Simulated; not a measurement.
# Formation energy of N_O in SiO₂

N on an O site (N_O) in SiO₂ (P3₁21), in a supercell of 72 atoms. The total energies were computed with r²SCAN. Formation energies are given with chemical potentials of the pure elements. For O that is the O-rich limit. Other conditions shift all charge states alike, by an amount that depends on the compounds of N too. The solid line is the lowest formation energy, dotted lines continue each charge state, and the slope is the charge.

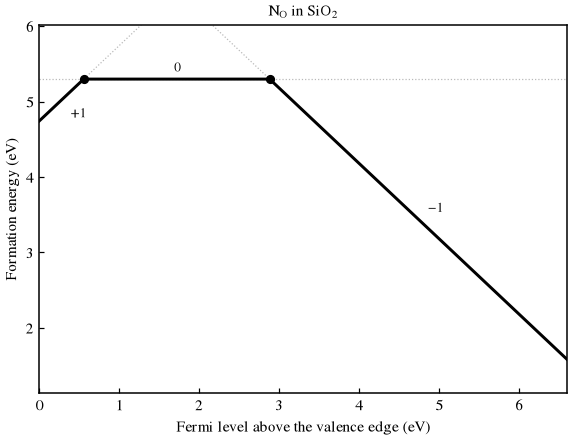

## Exercises

1. Which charge state is the lowest with the Fermi level 1.3 eV above the valence edge, and what does the defect cost there?
2. Where is the level ε(0/−1)?
3. Does it act as a donor or an acceptor when the Fermi level is in the middle of the gap?

## Answers

1. 0, at 5.30 eV.
2. 2.88 eV above the valence edge, which is 3.72 eV below the conduction edge.
3. As an acceptor: it is negatively charged.

Charge states from +1 to −1 were run. Charged states carry corrections for the periodic images and the potential's zero, of up to 0.42 eV. The gap is 6.60 eV in r²SCAN, as a rule still less than the measured one. N is taken from the pure element. If one of its compounds is more stable under these conditions, the defect costs more, by the same amount in every charge state.

Measured cost of this study's runs, whether or not they are used above:

| run | level | formula | atoms | charge | k-mesh | cutoff | hardware | runs | wall time |
| --- | --- | --- | --- | --- | --- | --- | --- | --- | --- |
| relaxation of atoms | r2SCAN | Si24NO47 | 72 | -1 | 1×1×1 | 500 eV | 8 threads of Arm Neoverse V2, shared host | 1 | 2.3 min |
| relaxation of atoms | r2SCAN, spin-polarised | Si24NO47 | 72 | 0 | 1×1×1 | 500 eV | 8 threads of Arm Neoverse V2, shared host | 1 | 3.4 min |
| relaxation of atoms | r2SCAN | Si24NO47 | 72 | +1 | 1×1×1 | 500 eV | 8 threads of Arm Neoverse V2, shared host | 1 | 4 min |
| relaxation of atoms | r2SCAN, spin-polarised | Si24NO47 | 72 | +1 | 1×1×1 | 500 eV | 8 threads of Arm Neoverse V2, shared host | 1 | 5.3 min |
| relaxation of atoms and bands | r2SCAN | SiO2 | 9 | 0 | 2×2×2 | 500 eV | 8 threads of Arm Neoverse V2, overloaded host | 1 | 2 min |
| SCF, from a saved state | r2SCAN | Si24NO47 | 72 | -1 | 2×2×2 | 500 eV | 8 threads of Arm Neoverse V2, overloaded host | 1 | 3.2 min |
| SCF, from a saved state | r2SCAN, spin-polarised | Si24NO47 | 72 | 0 | 2×2×2 | 500 eV | 8 threads of Arm Neoverse V2, overloaded host | 1 | 7.3 min |
| SCF and fields at the nuclei, from a saved state | r2SCAN, spin-polarised | Si24NO47 | 72 | 0 | 2×2×2 | 500 eV | 8 threads of Arm Neoverse V2, shared host | 1 | 2.2 min |
| SCF, from a saved state | r2SCAN | Si24NO47 | 72 | +1 | 2×2×2 | 500 eV | 8 threads of Arm Neoverse V2, shared host | 1 | 79 s |
| SCF, from a saved state | r2SCAN, spin-polarised | Si24NO47 | 72 | 0 | 2×2×2 | 500 eV | 8 threads of Arm Neoverse V2, shared host | 2 | 3.3 to 3.7 min each |
| SCF and fields at the nuclei, from a saved state | r2SCAN, spin-polarised | Si24NO47 | 72 | +1 | 2×2×2 | 500 eV | 8 threads of Arm Neoverse V2, shared host | 1 | 2.8 min |
| SCF and bands | r2SCAN | SiO2 | 9 | 0 | 4×4×4 | 500 eV | 8 threads of Arm Neoverse V2, shared host | 1 | 28 s |
| place-levels (post-processing) | r2SCAN | Si24NO47 | 72 | 0 | – | – | 8 threads of Arm Neoverse V2, shared host | 1 | 0.52 s |

Each time is that of one step. Some steps read the files of earlier runs, which need not all be listed here.
